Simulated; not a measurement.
# Which axis? Three views of AlAs

AlAs, hexagonal, space group P6₃mc (No. 186), with a = 3.971 Å and c = 6.529 Å. The picture shows the structure after relaxing cell and atoms with LDA.

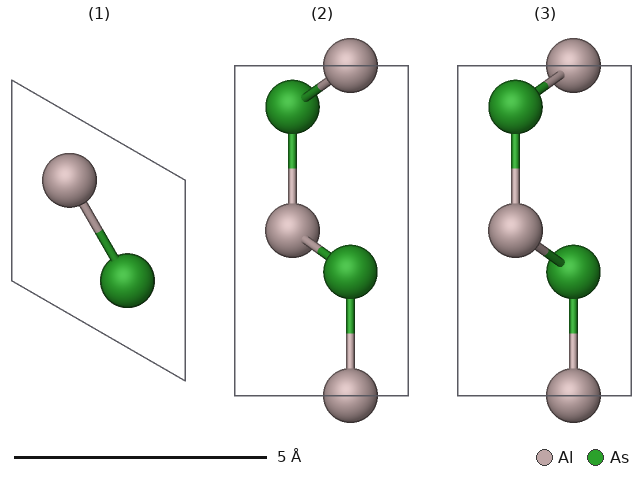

**Which panel looks down c?** Panel (1). Down c the outline of a hexagonal cell is a rhombus with angles of 60° and 120°, 3.97 Å on a side. The other two show rectangles of 3.44 by 6.53 Å, since a and b make an angle of 120° and so one of them is seen foreshortened.

Atoms that lie behind one another merge in such a view: the 5 balls drawn show at 5 places down a, 5 places down b and 2 places down c.

This is not the usual form of AlAs, which has the space group F4̄3m.

The run (cell relaxation, LDA, AlAs, 4 atoms, k-mesh 9×9×4, cutoff 420 eV) took 8.3 s on 4 threads of Arm Neoverse V1, shared host.
